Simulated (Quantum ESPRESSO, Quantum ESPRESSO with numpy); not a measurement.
## C (Diamond): gap against V/V0, fitted and tested on a withheld row

System: C (Diamond), 2 C in the cell, space group Fd-3m. Cell as run: a = 2.526, b = 2.526, c = 2.526 Å, angles 60.0, 60.0, 60.0°, 2 atoms. From the study “C (Diamond): band edges against volume”.

Method: DFT PBE, scalar-relativistic, plane waves, PseudoDojo norm-conserving pseudopotentials, table sr-pbe-0.4.1-standard (Quantum ESPRESSO 7.5). Settings shared by all rows: cutoff 82 Ry, 8×8×8 k-mesh. A parabola through the 5 volumes nearest rest with the conduction minimum at Γ–X gives dE_g/dlnV = -2.33 eV at V/V0 = 1, and the pressures give a bulk modulus of 434 GPa there, so the gap moves by 5 meV/GPa. Semilocal functionals usually give gaps that are too small, and light masses that are too light along with them. Without spin–orbit coupling the valence top is threefold; the coupling would split off one band and change the heavy-hole masses.

Symmetry fixes shape and sites; hole masses are thermal values and scatter by a few per cent.

Computed values, one withheld:

| V/V0 | gap (eV) |
| --- | --- |
| 0.88 | ? |
| 0.91 | 4.3986 |
| 0.94 | 4.3200 |
| 0.96 | 4.2701 |
| 0.98 | 4.2214 |
| 1 | 4.1742 |
| 1.02 | 4.1283 |
| 1.04 | 4.0838 |
| 1.06 | 4.0403 |

Q: Fit the rows given and predict the gap at V/V0 = 0.88.

**Law.** While the same band edges bound the gap, it moves smoothly with the deformation; a parabola in u = ln(V/0.98) holds the slope and its change. In symbols, E_g = c0 + c1 u + c2 u², with gap in eV.

**Fit.** Least squares on 8 rows gives c0 = 4.22139, c1 = -2.34928 and c2 = 0.54622.

| V/V0 | u | computed | fit | computed − fit |
| --- | --- | --- | --- | --- |
| 0.91 | -0.074108 | 4.3986 | 4.39849 | 0.00011 |
| 0.94 | -0.041673 | 4.3200 | 4.32024 | -0.00024 |
| 0.96 | -0.020619 | 4.2701 | 4.27006 | 0.00004 |
| 0.98 | 0 | 4.2214 | 4.22139 | 0.00001 |
| 1 | 0.020203 | 4.1742 | 4.17415 | 0.00005 |
| 1.02 | 0.040005 | 4.1283 | 4.12828 | 0.00002 |
| 1.04 | 0.059423 | 4.0838 | 4.08372 | 0.00008 |
| 1.06 | 0.078472 | 4.0403 | 4.04040 | -0.00010 |

The slope at u = 0 is -2.35 eV per unit of ln V, the volume deformation potential of the gap.

**Prediction.** At V/V0 = 0.88, u = -0.10763, so the law predicts 4.48057 eV. The computed value is 4.4814 eV, 0.00083 above the prediction (under 0.1 % of it). The row lies beyond the fitted rows, so this is an extrapolation. The miss is 7.8 times the rms residual of the fit, 0.00011.

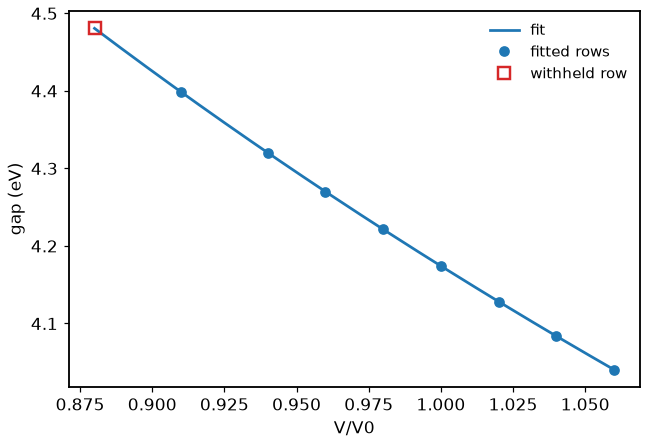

The rows, the fitted law and the withheld row.

Wall times in the study that this comes from, which may hold more runs than are used here (Quantum ESPRESSO's pw.x, PBE, C, 2 atoms, cutoff 82 Ry), all on 4 MPI ranks of Arm Neoverse V2, shared host:

| run | k-mesh | dense mesh | runs | wall time |
| --- | --- | --- | --- | --- |
| SCF | 8×8×8 | – | 11 | 1.1 to 1.3 s each |
| cell relaxation | 8×8×8 | – | 1 | 3.1 s |
| states at fixed density | 16×16×16 | 16×16×16 | 9 | 2.5 to 2.7 s each |
| bands at fixed density | – | – | 30 | 0.96 to 2.7 s each |

Each time is that of one step. Some steps read the files of earlier runs, which need not all be listed here.

[Hosts, paths, dates, database ids (printed as entryN), source tags and the programs' standing remarks are cut or masked in the printed files.]
